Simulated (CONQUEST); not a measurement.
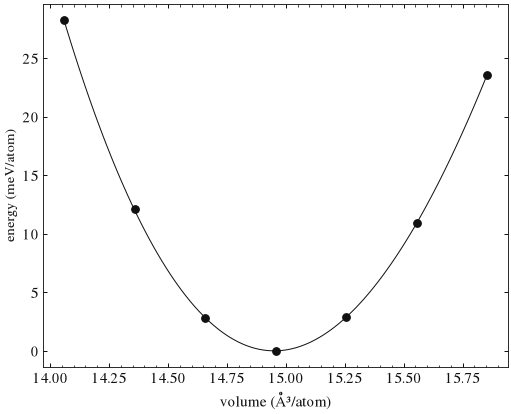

Plotted: energy against volume for SiO₂, space group I-42d (No. 122).

Structure:
```yaml
crystal:
  lattice:
    - [4.95458, 0.00000, 0.00000]
    - [0.00000, 4.95458, 0.00000]
    - [0.00000, 0.00000, 7.31134]
  atoms:
    - { symbol: Si, position: [0.00000, 0.50000, 0.25000] }
    - { symbol: Si, position: [0.50000, 0.00000, 0.75000] }
    - { symbol: Si, position: [0.00000, 0.00000, 0.00000] }
    - { symbol: Si, position: [0.50000, 0.50000, 0.50000] }
    - { symbol: O, position: [0.40321, 0.25000, 0.62500] }
    - { symbol: O, position: [0.90321, 0.75000, 0.12500] }
    - { symbol: O, position: [0.25000, 0.90321, 0.87500] }
    - { symbol: O, position: [0.75000, 0.40321, 0.37500] }
    - { symbol: O, position: [0.25000, 0.59679, 0.37500] }
    - { symbol: O, position: [0.75000, 0.09679, 0.87500] }
    - { symbol: O, position: [0.09679, 0.25000, 0.12500] }
    - { symbol: O, position: [0.59679, 0.75000, 0.62500] }
```

Computed with CONQUEST 1.3: DFT in numerical atomic orbitals with pseudopotentials, no spin polarisation; energies at scaled volumes of the given cell, shape and fractions fixed, counted from the fit's minimum, third-order Birch-Murnaghan fit. Level: LDA-VWN.

k mesh 3×3×2; occupations Fermi–Dirac; smearing width 0.1 eV; potentials PseudoDojo NC LDA; program settings basis DZP, grid points 60,60,80.

From this curve and the settings, what does the calculation give for the pressure at the same points?

The pressure falls from 10.70 GPa at volume 14.06 Å³/atom to −7.91 GPa at 15.85 Å³/atom, and changes sign near 14.96 Å³/atom.

| volume (Å³/atom) | pressure (GPa) |
| --- | --- |
| 14.06 | 10.70 |
| 14.36 | 6.75 |
| 14.66 | 3.22 |
| 14.96 | 0.00 |
| 15.26 | −2.88 |
| 15.55 | −5.52 |
| 15.85 | −7.91 |

Keep in mind: coarse k mesh; output prints bohr positions as angstrom; shape and atomic fractions are frozen while scaling, which makes layered, chain and framework solids too stiff.

The LDA-VWN equation of state behind this needed 9.8 min (wall time) on one thread of Intel Xeon Platinum 8259CL (Skylake/Cascade Lake). The host was shared with other jobs, which can slow a run.
